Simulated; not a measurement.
## Run report: SiNH₄O₂F, molecular dynamics (part 1 of 3)

System: SiNH₄O₂F, SMILES N[Si](O)(O)F.
Method: RKS revPBE/6-31G*.

The geometry comes from this level: PBE0-D4/def2-TZVP. Figures and captions count atoms from 1; the log counts them from 0 in places.

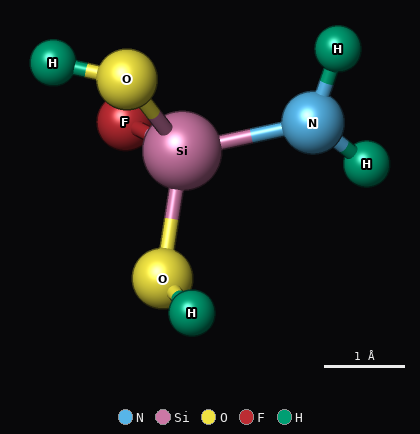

*The starting structure (ball-and-stick view, seen at a tilt).*

### Input
```yaml
crystal:
  periodic: [false, false, false]
  atoms:
    - {symbol: N, position_ang: [-0.604649, 0.416547, -1.168501]}
    - {symbol: Si, position_ang: [0.279448, 0.083059, 0.229062]}
    - {symbol: O, position_ang: [0.807689, -1.448107, 0.051696]}
    - {symbol: O, position_ang: [-0.615910, 0.372354, 1.558981]}
    - {symbol: F, position_ang: [1.554981, 1.005744, 0.473313]}
    - {symbol: H, position_ang: [-1.149137, 1.257047, -1.257558]}
    - {symbol: H, position_ang: [-0.316204, 0.050409, -2.059806]}
    - {symbol: H, position_ang: [1.589225, -1.699823, 0.545035]}
    - {symbol: H, position_ang: [-1.456843, -0.083531, 1.610679]}
basis:
  gaussian: {orbitals: "6-31G*"}
hamiltonian: {xc: {name: revPBE}}
md: {timestep: 2 fs, n_steps: 50, ensemble: nvt_langevin, temperature: 700, initial_velocities: maxwell_boltzmann, friction: 0.01, seed: 961}
```

Run on 4 threads of Intel Xeon, 15 GiB of memory available, shared host.

Run as:
```bash
dft run in.yaml --threads 4 --pin off --events-out ev --progress --plain --max-ram 10444MiB
```

### Output
```
Functional definition: revPBE
  name "revPBE"
  cite "Zhang & Yang, Phys. Rev. Lett. 80, 890 (1998) doi:10.1103/PhysRevLett.80.890"
  cite "Perdew, Burke & Ernzerhof, Phys. Rev. Lett. 77, 3865 (1996) doi:10.1103/PhysRevLett.77.3865"
  parameter kappa = 1.245
  parameter beta = 0.06672455060314922
  exchange = pbe_x(kappa = kappa, mu = beta*pi^2/3)
  correlation = pbe_c(beta = beta)
964 factors; their error is unknown
mean field evaluation 1: about -16227.9936 eV, gradient 9.4e1 eV
mean field evaluation 2: about -16198.3880 eV, gradient 1.5e2 eV
mean field evaluation 4: about -16243.0936 eV, gradient 9.4e0 eV
mean field evaluation 8: about -16243.2261 eV, gradient 1.3e-1 eV
mean field evaluation 16: about -16243.1669 eV, gradient 8.0e-5 eV
mean field -16243.16687773 eV, -596.9253727427 hartree, gradient 8.0e-5 eV, S^2 0.000000; 0 other end points of the search recorded, 0 dependent functions left out
the calculation of the forces begins
reference -16243.16692068 eV, -596.9253743210 hartree; 25, 25 occupied and 62, 62 virtual orbitals, 964 factors
md step     0: t =     0.00 fs  T =   622.2 K  F+E_penalty+E_count = -16243.16687773 eV  E_kin = 0.723856 eV  (25 SCF iters)
these checks for a lower state are left out or cut short: starts, cluster_reference, orbital_swaps, neighbouring_geometries, increment
964 factors; their error is unknown
mean field -16242.94244960 eV, -596.9171251611 hartree, gradient 6.3e-6 eV, S^2 0.000000; 0 other end points of the search recorded, 0 dependent functions left out
the calculation of the forces begins
reference -16242.94249254 eV, -596.9171267388 hartree; 25, 25 occupied and 62, 62 virtual orbitals, 964 factors
md step     1: t =     2.00 fs  T =   475.0 K  F+E_penalty+E_count = -16242.94244960 eV  E_kin = 0.552542 eV  (28 SCF iters)
[... from here on the SCF iterations and repeated set-up lines of each step are left out, up to the last step ...]
md step     2: t =     4.00 fs  T =   482.2 K  F+E_penalty+E_count = -16243.06015975 eV  E_kin = 0.561014 eV  (27 SCF iters)
md step     3: t =     6.00 fs  T =   383.6 K  F+E_penalty+E_count = -16242.85439227 eV  E_kin = 0.446295 eV  (29 SCF iters)
md step     4: t =     8.00 fs  T =   475.7 K  F+E_penalty+E_count = -16243.09037304 eV  E_kin = 0.553350 eV  (29 SCF iters)
md step     5: t =    10.00 fs  T =   354.1 K  F+E_penalty+E_count = -16242.81074715 eV  E_kin = 0.411889 eV  (29 SCF iters)
md step     6: t =    12.00 fs  T =   456.3 K  F+E_penalty+E_count = -16243.00446675 eV  E_kin = 0.530875 eV  (29 SCF iters)
md step     7: t =    14.00 fs  T =   340.7 K  F+E_penalty+E_count = -16242.73584557 eV  E_kin = 0.396375 eV  (30 SCF iters)
md step     8: t =    16.00 fs  T =   418.5 K  F+E_penalty+E_count = -16242.91478557 eV  E_kin = 0.486866 eV  (29 SCF iters)
md step     9: t =    18.00 fs  T =   330.5 K  F+E_penalty+E_count = -16242.63302188 eV  E_kin = 0.384471 eV  (30 SCF iters)
md step    10: t =    20.00 fs  T =   390.8 K  F+E_penalty+E_count = -16242.76868512 eV  E_kin = 0.454581 eV  (29 SCF iters)
md step    11: t =    22.00 fs  T =   268.1 K  F+E_penalty+E_count = -16242.64787625 eV  E_kin = 0.311897 eV  (30 SCF iters)
md step    12: t =    24.00 fs  T =   357.6 K  F+E_penalty+E_count = -16242.74793545 eV  E_kin = 0.416060 eV  (30 SCF iters)
md step    13: t =    26.00 fs  T =   328.3 K  F+E_penalty+E_count = -16242.55867133 eV  E_kin = 0.381940 eV  (29 SCF iters)
md step    14: t =    28.00 fs  T =   427.8 K  F+E_penalty+E_count = -16242.70505955 eV  E_kin = 0.497632 eV  (29 SCF iters)
md step    15: t =    30.00 fs  T =   294.1 K  F+E_penalty+E_count = -16242.47772502 eV  E_kin = 0.342156 eV  (30 SCF iters)
md step    16: t =    32.00 fs  T =   479.5 K  F+E_penalty+E_count = -16242.76173550 eV  E_kin = 0.557835 eV  (29 SCF iters)
md step    17: t =    34.00 fs  T =   325.5 K  F+E_penalty+E_count = -16242.54329378 eV  E_kin = 0.378709 eV  (27 SCF iters)
md step    18: t =    36.00 fs  T =   449.9 K  F+E_penalty+E_count = -16242.87841114 eV  E_kin = 0.523392 eV  (29 SCF iters)
md step    19: t =    38.00 fs  T =   324.6 K  F+E_penalty+E_count = -16242.73224625 eV  E_kin = 0.377584 eV  (28 SCF iters)
md step    20: t =    40.00 fs  T =   467.9 K  F+E_penalty+E_count = -16242.89331307 eV  E_kin = 0.544298 eV  (30 SCF iters)
md step    21: t =    42.00 fs  T =   362.7 K  F+E_penalty+E_count = -16242.81992062 eV  E_kin = 0.421941 eV  (28 SCF iters)
md step    22: t =    44.00 fs  T =   408.3 K  F+E_penalty+E_count = -16242.96536877 eV  E_kin = 0.474976 eV  (30 SCF iters)
md step    23: t =    46.00 fs  T =   379.4 K  F+E_penalty+E_count = -16242.90271879 eV  E_kin = 0.441353 eV  (28 SCF iters)
md step    24: t =    48.00 fs  T =   356.1 K  F+E_penalty+E_count = -16242.94968691 eV  E_kin = 0.414236 eV  (28 SCF iters)
md step    25: t =    50.00 fs  T =   349.1 K  F+E_penalty+E_count = -16242.88921346 eV  E_kin = 0.406087 eV  (28 SCF iters)
md step    26: t =    52.00 fs  T =   363.2 K  F+E_penalty+E_count = -16242.95780670 eV  E_kin = 0.422468 eV  (29 SCF iters)
md step    27: t =    54.00 fs  T =   385.6 K  F+E_penalty+E_count = -16242.96174006 eV  E_kin = 0.448634 eV  (29 SCF iters)
md step    28: t =    56.00 fs  T =   390.4 K  F+E_penalty+E_count = -16242.92819986 eV  E_kin = 0.454157 eV  (28 SCF iters)
md step    29: t =    58.00 fs  T =   383.8 K  F+E_penalty+E_count = -16242.97757444 eV  E_kin = 0.446458 eV  (28 SCF iters)
md step    30: t =    60.00 fs  T =   393.9 K  F+E_penalty+E_count = -16242.95480716 eV  E_kin = 0.458254 eV  (28 SCF iters)
md step    31: t =    62.00 fs  T =   394.9 K  F+E_penalty+E_count = -16242.99559599 eV  E_kin = 0.459384 eV  (28 SCF iters)
md step    32: t =    64.00 fs  T =   421.3 K  F+E_penalty+E_count = -16242.97314703 eV  E_kin = 0.490107 eV  (28 SCF iters)
md step    33: t =    66.00 fs  T =   450.2 K  F+E_penalty+E_count = -16243.01346132 eV  E_kin = 0.523784 eV  (28 SCF iters)
md step    34: t =    68.00 fs  T =   435.2 K  F+E_penalty+E_count = -16242.92125802 eV  E_kin = 0.506231 eV  (28 SCF iters)
md step    35: t =    70.00 fs  T =   443.6 K  F+E_penalty+E_count = -16242.93531347 eV  E_kin = 0.516036 eV  (28 SCF iters)
md step    36: t =    72.00 fs  T =   461.6 K  F+E_penalty+E_count = -16242.94812598 eV  E_kin = 0.536968 eV  (27 SCF iters)
md step    37: t =    74.00 fs  T =   436.7 K  F+E_penalty+E_count = -16242.89794979 eV  E_kin = 0.508073 eV  (27 SCF iters)
md step    38: t =    76.00 fs  T =   445.5 K  F+E_penalty+E_count = -16242.87103042 eV  E_kin = 0.518247 eV  (28 SCF iters)
md step    39: t =    78.00 fs  T =   473.8 K  F+E_penalty+E_count = -16242.81899029 eV  E_kin = 0.551168 eV  (29 SCF iters)
md step    40: t =    80.00 fs  T =   584.7 K  F+E_penalty+E_count = -16242.77903433 eV  E_kin = 0.680238 eV  (28 SCF iters)
md step    41: t =    82.00 fs  T =   517.3 K  F+E_penalty+E_count = -16242.67221357 eV  E_kin = 0.601812 eV  (29 SCF iters)
md step    42: t =    84.00 fs  T =   440.0 K  F+E_penalty+E_count = -16242.67330662 eV  E_kin = 0.511826 eV  (30 SCF iters)
md step    43: t =    86.00 fs  T =   426.5 K  F+E_penalty+E_count = -16242.61200920 eV  E_kin = 0.496115 eV  (29 SCF iters)
md step    44: t =    88.00 fs  T =   381.8 K  F+E_penalty+E_count = -16242.64917466 eV  E_kin = 0.444124 eV  (29 SCF iters)
md step    45: t =    90.00 fs  T =   403.9 K  F+E_penalty+E_count = -16242.57703554 eV  E_kin = 0.469903 eV  (28 SCF iters)
md step    46: t =    92.00 fs  T =   456.8 K  F+E_penalty+E_count = -16242.61835194 eV  E_kin = 0.531384 eV  (28 SCF iters)
md step    47: t =    94.00 fs  T =   483.1 K  F+E_penalty+E_count = -16242.60071733 eV  E_kin = 0.562029 eV  (28 SCF iters)
md step    48: t =    96.00 fs  T =   450.5 K  F+E_penalty+E_count = -16242.59295957 eV  E_kin = 0.524103 eV  (28 SCF iters)
md step    49: t =    98.00 fs  T =   548.9 K  F+E_penalty+E_count = -16242.74842496 eV  E_kin = 0.638577 eV  (28 SCF iters)
these checks for a lower state are left out or cut short: starts, cluster_reference, orbital_swaps, neighbouring_geometries, increment
964 factors; their error is unknown
mean field -16242.62902370 eV, -596.9056069714 hartree, gradient 9.8e-6 eV, S^2 0.000000; 0 other end points of the search recorded, 0 dependent functions left out
the calculation of the forces begins
reference -16242.62906563 eV, -596.9056085125 hartree; 25, 25 occupied and 62, 62 virtual orbitals, 964 factors
964 factors; their error is unknown
mean field evaluation 416: about -16242.6290 eV, gradient 1.2e-1 eV
mean field -16242.62902370 eV, -596.9056069714 hartree, gradient 1.3e-5 eV, S^2 0.000000; 1 other end points of the search recorded, 0 dependent functions left out
the calculation of the forces begins
reference -16242.62906563 eV, -596.9056085125 hartree; 25, 25 occupied and 62, 62 virtual orbitals, 964 factors
md step    50: t =   100.00 fs  T =   524.3 K  F+E_penalty+E_count = -16242.62902370 eV  E_kin = 0.609942 eV  (27 SCF iters)
```

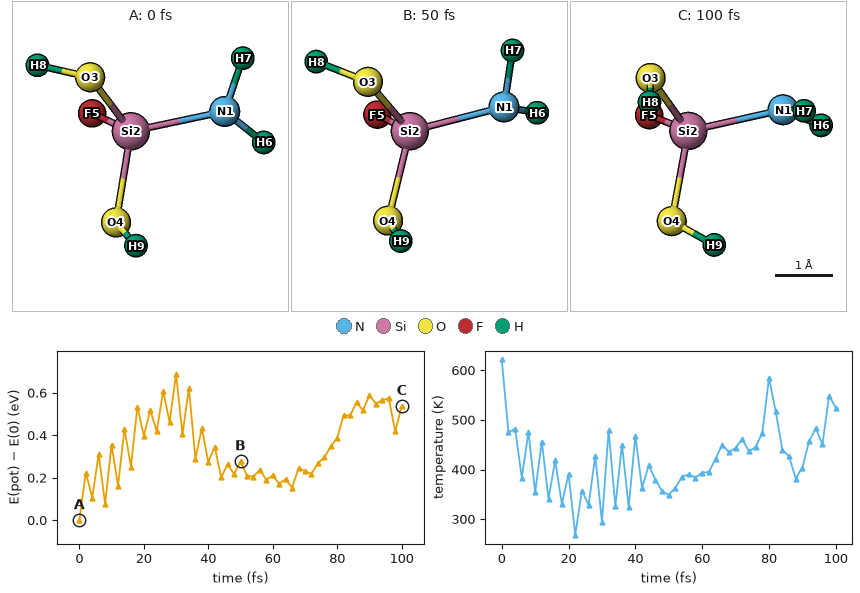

*Frames of the molecular dynamics (ball-and-stick, seen at a tilt) above the curves, on which the letters mark them.*

The trajectory kept here has 51 frames over 100 fs. The temperature starts at 622 K, ranges from 268 to 622 K and averages 440 K over the second half. The potential energy ends 0.538 eV above its first value. After an unweighted best fit of the last frame on the first, the root-mean-square displacement is 0.54 Å, and H7 has moved furthest (0.88 Å).

```
Total energy: -16242.62906563 eV, -596.9056085125 hartree
Atom 0 at    -0.629383     0.510052    -1.319095 Å, force     0.336566    -1.187696     0.065468 eV/Å
Atom 1 at     0.303468     0.118875     0.065675 Å, force     0.275459    -0.297681    -0.413380 eV/Å
Atom 2 at     0.600568    -1.475425    -0.210090 Å, force     0.465615    -1.033500     0.155080 eV/Å
Atom 3 at    -0.553052     0.328066     1.439613 Å, force     2.994431    -0.668224     2.068753 eV/Å
Atom 4 at     1.671632     0.952061     0.339616 Å, force    -0.289474    -0.258792    -0.620852 eV/Å
Atom 5 at    -0.848038     1.430385    -1.547851 Å, force    -0.641243     2.234523    -0.653317 eV/Å
Atom 6 at    -1.388470    -0.132400    -1.567727 Å, force     0.377306     0.094459    -0.095342 eV/Å
Atom 7 at    -0.104627    -2.076456     0.105804 Å, force     0.324281     0.156710     0.126939 eV/Å
Atom 8 at    -1.420049     0.524667     1.250896 Å, force    -3.842941     0.960202    -0.633350 eV/Å
Dipole moment:    -0.905566    -0.013756    -0.186371 e Å
```

### Trajectory as extended XYZ (Å, eV, eV/Å), 51 frames, from step=0 to step=50
```
9
Properties=species:S:1:pos:R:3:forces:R:3 step=0 time_fs=0.0 energy=-16243.16688 temperature=622.2
N    -0.6046    0.4165   -1.1685   -0.4287  -0.1361  -0.2660
Si    0.2794    0.0831    0.2291   -0.1139   0.0219  -0.2119
O     0.8077   -1.4481    0.0517   -0.3138  -1.0901  -0.6645
O    -0.6159    0.3724    1.5590   -0.0222   0.6845   1.0748
F     1.5550    1.0057    0.4733    1.0519   0.7825   0.2206
H    -1.1491    1.2570   -1.2576   -0.2993   0.4717  -0.0588
H    -0.3162    0.0504   -2.0598    0.1651  -0.1914  -0.5076
H     1.5892   -1.6998    0.5450    0.6514  -0.1359   0.4365
H    -1.4568   -0.0835    1.6107   -0.6904  -0.4071  -0.0230
9
Properties=species:S:1:pos:R:3:forces:R:3 step=1 time_fs=2.0 energy=-16242.94245 temperature=475.0
N    -0.6004    0.4272   -1.1675   -0.3886  -0.4632   1.5801
Si    0.2780    0.0821    0.2436    0.2378  -0.5522  -0.9208
O     0.8027   -1.4708    0.0329    1.1913  -1.1393   0.6081
O    -0.6168    0.3857    1.5555    2.3828   1.9704   1.0463
F     1.5545    1.0089    0.4634    1.0560   0.7363   0.2827
H    -1.0761    1.2734   -1.3066   -0.9699   1.6770   0.1161
H    -0.3231    0.0923   -2.0316    0.9409  -1.2081  -2.2604
H     1.6063   -1.7821    0.5588   -1.2351   0.6847  -0.7259
H    -1.4218   -0.0345    1.6436   -3.2152  -1.7057   0.2737
9
Properties=species:S:1:pos:R:3:forces:R:3 step=2 time_fs=4.0 energy=-16243.06016 temperature=482.2
N    -0.5973    0.4402   -1.1620   -0.4530   0.1320  -2.1368
Si    0.2762    0.0804    0.2546    0.5548  -1.0115  -1.5335
O     0.8008   -1.4917    0.0176    0.4424  -0.3845   0.3966
O    -0.6140    0.4022    1.5542   -2.5391  -0.4023   2.0943
F     1.5558    1.0133    0.4509    1.0015   0.6190   0.3566
H    -1.0385    1.3502   -1.3597    0.1519  -0.2954   0.5937
H    -0.2765    0.0869   -2.0932   -0.0991   0.0185   1.0600
H     1.5808   -1.8313    0.5322   -0.7428   0.5813  -0.3775
H    -1.5122   -0.0559    1.6825    1.6833   0.7428  -0.4535
9
Properties=species:S:1:pos:R:3:forces:R:3 step=3 time_fs=6.0 energy=-16242.85439 temperature=383.6
N    -0.5915    0.4565   -1.1631   -0.3186   0.4541  -3.1275
Si    0.2759    0.0773    0.2635    0.5758  -1.1779  -1.9562
O     0.7971   -1.5100    0.0047   -1.6497   0.9845  -0.7370
O    -0.6183    0.4167    1.5552   -3.4249  -0.8900   2.3580
F     1.5583    1.0147    0.4390    0.9528   0.5012   0.4320
H    -0.9837    1.4103   -1.3952    0.5030  -1.1589   0.8418
H    -0.2314    0.0854   -2.1118   -0.5115   0.4064   1.9713
H     1.5308   -1.8503    0.4927    1.2049  -0.3192   0.9160
H    -1.5464   -0.0531    1.7079    2.6682   1.1999  -0.6982
9
Properties=species:S:1:pos:R:3:forces:R:3 step=4 time_fs=8.0 energy=-16243.09037 temperature=475.7
N    -0.5825    0.4744   -1.1716   -0.3131   0.0875  -0.7277
Si    0.2771    0.0731    0.2705    0.3931  -1.0011  -2.0308
O     0.7883   -1.5257   -0.0095   -0.8702   0.8388  -0.0642
O    -0.6289    0.4278    1.5598   -0.7207   0.1682   1.5907
F     1.5633    1.0143    0.4272    0.8680   0.3727   0.4872
H    -0.9052    1.4236   -1.3989    0.0422  -0.1913   0.6142
H    -0.2015    0.1089   -2.0441    0.1074  -0.3424   0.0187
H     1.5386   -1.8780    0.4856    0.3252   0.0954   0.3462
H    -1.4899   -0.0068    1.7043    0.1681  -0.0277  -0.2343
9
Properties=species:S:1:pos:R:3:forces:R:3 step=5 time_fs=10.0 energy=-16242.81075 temperature=354.1
N    -0.5738    0.4920   -1.1804   -0.6874  -0.7589   2.4268
Si    0.2770    0.0678    0.2747    0.2632  -0.7158  -1.9323
O     0.7790   -1.5415   -0.0228    0.0993   0.5786   0.6968
O    -0.6391    0.4391    1.5657    3.8994   2.1176   0.4881
F     1.5682    1.0157    0.4166    0.7041   0.1836   0.5204
H    -0.8238    1.4250   -1.3860   -0.4682   1.5313   0.0885
H    -0.1720    0.1114   -1.9698    1.1318  -1.3457  -2.4914
H     1.5552   -1.8984    0.4869   -0.7144   0.5726  -0.3285
H    -1.4350    0.0430    1.6912   -4.2279  -2.1632   0.5317
9
Properties=species:S:1:pos:R:3:forces:R:3 step=6 time_fs=12.0 energy=-16243.00447 temperature=456.3
N    -0.5686    0.5093   -1.1785    0.6370  -1.8650  -0.5769
Si    0.2763    0.0623    0.2755    0.1754  -0.6145  -1.7664
O     0.7715   -1.5579   -0.0327   -0.5037   1.0795   0.4031
O    -0.6417    0.4541    1.5728   -1.6441  -0.7258   1.3427
F     1.5730    1.0177    0.4073    0.5473  -0.0072   0.5603
H    -0.7588    1.4770   -1.3755   -0.0673   0.6138  -0.0409
H    -0.1024    0.0458   -1.9950   -0.6241   0.6091   0.5290
H     1.5394   -1.8994    0.4683   -0.1318   0.2662   0.0474
H    -1.5424    0.0086    1.7138    1.6114   0.6439  -0.4981
9
Properties=species:S:1:pos:R:3:forces:R:3 step=7 time_fs=14.0 energy=-16242.73585 temperature=340.7
N    -0.5651    0.5228   -1.1719    0.9039  -0.8443  -2.1476
Si    0.2751    0.0565    0.2717    0.1564  -0.3508  -1.0999
O     0.7628   -1.5731   -0.0385   -1.1549   1.5293   0.0521
O    -0.6509    0.4639    1.5858   -2.2983  -1.3516   1.0645
F     1.5813    1.0197    0.3981    0.2732  -0.2642   0.5751
H    -0.7018    1.5537   -1.3659    0.3426  -1.4357   0.1646
H    -0.0519    0.0025   -2.0050   -1.4266   1.6257   1.6548
H     1.5290   -1.8984    0.4448    0.5041  -0.0337   0.4477
H    -1.5880    0.0043    1.7304    2.6997   1.1253  -0.7114
```

Time and hardware: the run behind this (9 atoms in its input) needed 24 s of wall time on 4 threads of Intel Xeon 6975P-C. The machine was shared, and the program was a development build.
